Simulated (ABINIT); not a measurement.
# Rh: phonon calculation (part 1 of 2)

Rh (P6₃/mmc, 2 atoms in the cell), computed with Kohn-Sham DFT of a periodic cell, PBEsol, PseudoDojo NC SR PBEsol v0.4.1 standard, no spin polarisation (ABINIT 10.8.3).

The structure derives from a Materials Project entry.

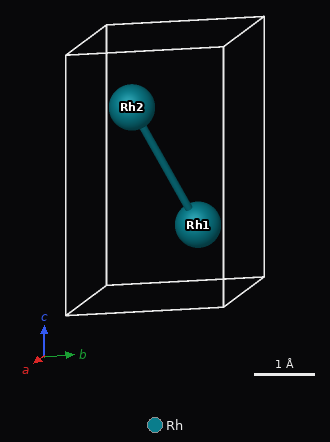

**Figure 1.** The structure (ball-and-stick view of the cell of the calculation, seen slightly off an axis; atoms are numbered from 1 in the order of the input). An atom can appear more than once, as a periodic image. Near neighbours in the periodic cell (some may lie outside the picture): Rh has 12 Rh at 2.72 to 2.73 Å.

Input
```
# Datasets
ndtset 2

# Pseudopotentials
pp_dirpath "./"
pseudos "Rh.upf"

# Structure
acell 5.1608024419 5.1608024419 8.3686313559
rprim
     1.0000000000     0.0000000000     0.0000000000
    -0.5000000000     0.8660254038     0.0000000000
     0.0000000000     0.0000000000     1.0000000000
ntypat 1
znucl 45
natom 2
typat 1 1
xred
            1/3            2/3            1/4
            2/3            1/3            3/4

# Plane-wave basis
ecut 40.0

# k points
ngkpt 12 12 8
nshiftk 1
shiftk 0.0 0.0 0.0

# Exchange and correlation
ixc -116133

# Bands and occupations
nband 25
occopt 7
tsmear 0.136 eV

# SCF cycle
nstep 80

# Output
prteig 0
prtebands 0
prtwf 0
prtden 0
prtpot 0

# Dataset 1: ground state
kptopt1 1
tolvrs1 1.0e-15
prtwf1 1
tolwfr1 1.0e-14
nbdbuf1 4
nline1 6

# Dataset 2: response at q = 0 to atomic displacements
rfphon2 1
rfatpol2 1 2
rfdir2 1 1 1
getwfk2 1
kptopt2 2
nqpt2 1
qpt2 0.0 0.0 0.0
tolvrs2 1.0e-9
```

File mrgddb.in
```
merged_DDB
Rh
2
runo_DS1_DDB
runo_DS2_DDB
```

File anaddb.abi
```
ddb_filepath "merged_DDB"
output_file "anaddb.abo"
outdata_prefix "ana"
asr 1
chneut 0
dipdip 0
dieflag 0
enunit 0
eivec 1
nph1l 1
qph1l 0.0 0.0 0.0 1.0
```

Run on 4 threads of Arm Neoverse V2, 24 GiB of memory available, shared host.

Launched with:
```bash
mpirun --bind-to none -np 4 abinit run.abi > log 2>&1
mrgddb < mrgddb.in > mrgddb.log 2>&1
anaddb anaddb.abi > anaddb.log 2>&1
```

What the program printed
```
.Version 10.8.3 of ABINIT
 DATASET    1 : space group P6_3/m m c (#194); Bravais hP (primitive hexag.)
================================================================================
 Values of the parameters that define the memory need for DATASET  1.
     intxc =       0    ionmov =       0      iscf =       7    lmnmax =       6
     lnmax =       6     mgfft =      48  mpssoang =       3    mqgrid =    3001
     natom =       2  nloc_mem =       1    nspden =       1   nspinor =       1
    nsppol =       1      nsym =      24    n1xccc =    2501    ntypat =       1
    occopt =       7   xclevel =       2
       mpw =        2382          nfft =       43200          nkpt =          95
================================================================================
================================================================================

 DATASET    2 : space group P6_3/m m c (#194); Bravais hP (primitive hexag.)
================================================================================
 Values of the parameters that define the memory need for DATASET  2 (RF).
     intxc =       0      iscf =       7    lmnmax =       6     lnmax =       6
     mgfft =      48  mpssoang =       3    mqgrid =    3001     natom =       2
  nloc_mem =       1    nspden =       1   nspinor =       1    nsppol =       1
      nsym =      24    n1xccc =    2501    ntypat =       1    occopt =       7
   xclevel =       2
      nfft =       43200          nkpt =         580
================================================================================
================================================================================

--------------------------------------------------------------------------------
------------- Echo of variables that govern the present computation ------------
--------------------------------------------------------------------------------
 -outvars: echo values of preprocessed input variables --------
            acell      5.1608024419E+00  5.1608024419E+00  8.3686313559E+00 Bohr
              amu      1.02905500E+02
             ecut      4.00000000E+01 Hartree
           getwfk1          0
           getwfk2          1
                       outvar_i_n : Printing only first  50 k-points.
              ixc     -116133
           jdtset        1    2
                       outvar_i_n : Printing only first  50 k-points.
           kptopt1          1
           kptopt2          2
         kptrlatt       12    0    0      0   12    0      0    0    8
          kptrlen      6.19296293E+01
            natom           2
            nband1         25
            nband2         25
           nbdbuf1          4
           nbdbuf2          2
           ndtset           2
            ngfft          30      30      48
             nkpt1         95
             nkpt2        580
            nline1          6
            nline2          4
             nqpt1          0
             nqpt2          1
            nstep          80
             nsym          24
           ntypat           1
                       prtocc : prtvol=0, do not print more k-points.
                       prtocc : prtvol=0, do not print more k-points.
           occopt           7
        optdriver1          0
        optdriver2          1
           prtden           0
        prtebands           0
           prteig           0
            prtwf1          1
            prtwf2          0
           rfphon1          0
           rfphon2          1
            rprim      1.0000000000E+00  0.0000000000E+00  0.0000000000E+00
                      -5.0000000000E-01  8.6602540380E-01  0.0000000000E+00
                       0.0000000000E+00  0.0000000000E+00  1.0000000000E+00
          spgroup         194
           tolvrs1     1.00000000E-15
           tolvrs2     1.00000000E-09
           tolwfr1     1.00000000E-14
           tolwfr2     0.00000000E+00
           tsmear      4.99790782E-03 Hartree
            typat      1  1
                       outvars : Printing only first  50 k-points.
           xangst     -1.1366281956E-17  1.5767314841E+00  1.1071222492E+00
                       1.3654895202E+00  7.8836574207E-01  3.3213667477E+00
            xcart     -2.1479159967E-17  2.9795906791E+00  2.0921578390E+00
                       2.5804012209E+00  1.4897953396E+00  6.2764735169E+00
             xred      3.3333333333E-01  6.6666666667E-01  2.5000000000E-01
                       6.6666666667E-01  3.3333333333E-01  7.5000000000E-01
            znucl       45.00000

================================================================================

 chkinp: Checking input parameters for consistency, jdtset=   1.

 chkinp: Checking input parameters for consistency, jdtset=   2.

================================================================================
== DATASET  1 ==================================================================

--- !DatasetInfo
iteration_state: {dtset: 1, }
dimensions: {natom: 2, nkpt: 95, mband: 25, nsppol: 1, nspinor: 1, nspden: 1, mpw: 2382, }
cutoff_energies: {ecut:  40.0, pawecutdg:  -1.0, }
electrons: {nelect:   3.40000000E+01, charge:   0.00000000E+00, occopt:   7.00000000E+00, tsmear:   4.99790782E-03, }
meta: {optdriver: 0, ionmov: 0, optcell: 0, iscf: 7, paral_kgb: 0, }
...

 Real(R)+Recip(G) space primitive vectors, cartesian coordinates (Bohr,Bohr^-1):
 R(1)=  5.1608024  0.0000000  0.0000000  G(1)=  0.1937683  0.1118722  0.0000000
 R(2)= -2.5804012  4.4693860  0.0000000  G(2)=  0.0000000  0.2237444  0.0000000
 R(3)=  0.0000000  0.0000000  8.3686314  G(3)=  0.0000000  0.0000000  0.1194939
 Unit cell volume ucvol=  1.9302766E+02 bohr^3
 Angles (23,13,12)=  9.00000000E+01  9.00000000E+01  1.20000000E+02 degrees

 getcut: wavevector=  0.0000  0.0000  0.0000  ngfft=  30  30  48
         ecut(hartree)=     40.000   => boxcut(ratio)=   2.01461

--- Pseudopotential description ------------------------------------------------
- pspini: atom type   1  psp file is ./Rh.upf
  45.00000  17.00000  180301                  znucl, zion, pspdat
12 -116133 2 -1 1568                          pspcod,pspxc,lmax,lloc,mmax
     nproj     2     2     2

   1.46281731E+03                                ecore*ucvol(ha*bohr**3)
--------------------------------------------------------------------------------

================================================================================

--- !BeginCycle
iteration_state: {dtset: 1, }
solver: {iscf: 7, nstep: 80, nline: 6, wfoptalg: 0, }
tolerances: {tolwfr: 1.00E-14, tolvrs: 1.00E-15, }
...

     iter   Etot(hartree)      deltaE(h)  residm     vres2
 ETOT  1  -234.27649957777    -2.343E+02 1.137E-01 2.054E+02
 ETOT  2  -234.35025425391    -7.375E-02 2.683E-05 2.183E+02
 ETOT  3  -234.42636307927    -7.611E-02 9.238E-04 2.963E-02
 ETOT  4  -234.42638739121    -2.431E-05 5.546E-07 3.470E-04
 ETOT  5  -234.42638748801    -9.680E-08 2.485E-08 1.846E-05
 ETOT  6  -234.42638749739    -9.379E-09 1.966E-09 4.140E-07
 ETOT  7  -234.42638749756    -1.712E-10 4.447E-11 9.648E-09
 ETOT  8  -234.42638749756    -5.542E-12 5.345E-12 6.130E-11
 ETOT  9  -234.42638749756    -1.222E-12 1.457E-13 2.840E-12
 ETOT 10  -234.42638749756     2.700E-12 1.561E-14 1.451E-13
 ETOT 11  -234.42638749756     2.160E-12 9.987E-15 1.027E-16

 At SCF step   11  max residual=  9.99E-15 < tolwfr=  1.00E-14 AND vres2   =  1.03E-16 < tolvrs=  1.00E-15 =>converged.

 Cartesian components of stress tensor (hartree/bohr^3)
  sigma(1 1)=  4.77951964E-04  sigma(3 2)=  0.00000000E+00
  sigma(2 2)=  4.77951963E-04  sigma(3 1)=  0.00000000E+00
  sigma(3 3)=  5.21413371E-04  sigma(2 1)=  0.00000000E+00

--- !ResultsGS
iteration_state: {dtset: 1, }
comment   : Summary of ground state results
lattice_vectors:
- [  5.1608024,   0.0000000,   0.0000000, ]
- [ -2.5804012,   4.4693860,   0.0000000, ]
- [  0.0000000,   0.0000000,   8.3686314, ]
lattice_lengths: [   5.16080,    5.16080,    8.36863, ]
lattice_angles: [ 90.000,  90.000, 120.000, ] # degrees, (23, 13, 12)
lattice_volume:   1.9302766E+02
convergence: {deltae:  2.160E-12, res2:  1.027E-16, residm:  9.987E-15, diffor: null, }
etotal    :  -2.34426387E+02
entropy   :   0.00000000E+00
fermie    :   5.66664042E-01
cartesian_stress_tensor: # hartree/bohr^3
- [  4.77951964E-04,   0.00000000E+00,   0.00000000E+00, ]
- [  0.00000000E+00,   4.77951963E-04,   0.00000000E+00, ]
- [  0.00000000E+00,   0.00000000E+00,   5.21413371E-04, ]
pressure_GPa:  -1.4488E+01
xred      :
- [  3.3333E-01,   6.6667E-01,   2.5000E-01, Rh]
- [  6.6667E-01,   3.3333E-01,   7.5000E-01, Rh]
cartesian_forces: # hartree/bohr
- [  1.04349866E-28,  -6.02464234E-29,  -0.00000000E+00, ]
- [ -1.04349866E-28,   6.02464234E-29,  -0.00000000E+00, ]
force_length_stats: {min:   1.20492847E-28, max:   1.20492847E-28, mean:   1.20492847E-28, }
...

 Integrated electronic density in atomic spheres:
 ------------------------------------------------
 Atom  Sphere_radius  Integrated_density
    1        2.00000         14.03798674
    2        2.00000         14.03798674
================================================================================

 ----iterations are completed or convergence reached----

 Mean square residual over all n,k,spin=   22.817E-16; max=  99.866E-16
 reduced coordinates (array xred) for    2 atoms
       0.333333333333      0.666666666667      0.250000000000
       0.666666666667      0.333333333333      0.750000000000
 rms dE/dt=  4.3971E-28; max dE/dt=  5.3853E-28; dE/dt below (all hartree)
    1      -0.000000000000      0.000000000000      0.000000000000
    2       0.000000000000     -0.000000000000      0.000000000000

 cartesian coordinates (angstrom) at end:
    1     -0.00000000000000     1.57673148413909     1.10712224924655
    2      1.36548952018665     0.78836574206954     3.32136674773966

 cartesian forces (hartree/bohr) at end:
    1      0.00000000000000    -0.00000000000000    -0.00000000000000
    2     -0.00000000000000     0.00000000000000    -0.00000000000000
 frms,max,avg= 6.9566578E-29 1.0434987E-28   0.000E+00  0.000E+00  0.000E+00 h/b

 cartesian forces (eV/Angstrom) at end:
    1      0.00000000000000    -0.00000000000000    -0.00000000000000
    2     -0.00000000000000     0.00000000000000    -0.00000000000000
 frms,max,avg= 3.5772572E-27 5.3658859E-27   0.000E+00  0.000E+00  0.000E+00 e/A
 length scales=  5.160802441900  5.160802441900  8.368631355900 bohr
              =  2.730979040373  2.730979040373  4.428488996986 angstroms
 Fermi (or HOMO) energy (hartree) =   0.56666   Average Vxc (hartree)=  -0.52576
 Eigenvalues (hartree) for nkpt=  95  k points:
 kpt#   1, nband= 25, wtk=  0.00087, kpt=  0.0000  0.0000  0.0000 (reduced coord)
  -2.32908   -2.32546   -1.16016   -1.13917   -1.13917   -1.13607   -1.13574   -1.13574
   0.27789    0.34873    0.45800    0.46123    0.46123    0.47924    0.47924    0.50097
   0.50097    0.57165    0.57165    0.59078    0.86632    1.15277    1.23274    1.25441
   1.38126
      occupation numbers for kpt#   1
   2.00000    2.00000    2.00000    2.00000    2.00000    2.00000    2.00000    2.00000
   2.00000    2.00000    2.00000    2.00000    2.00000    2.00000    2.00000    2.00000
   2.00000    0.15858    0.15858    0.00000    0.00000    0.00000    0.00000    0.00000
   0.00000
 prteigrs : prtvol=0 or 1, do not print more k-points.
```
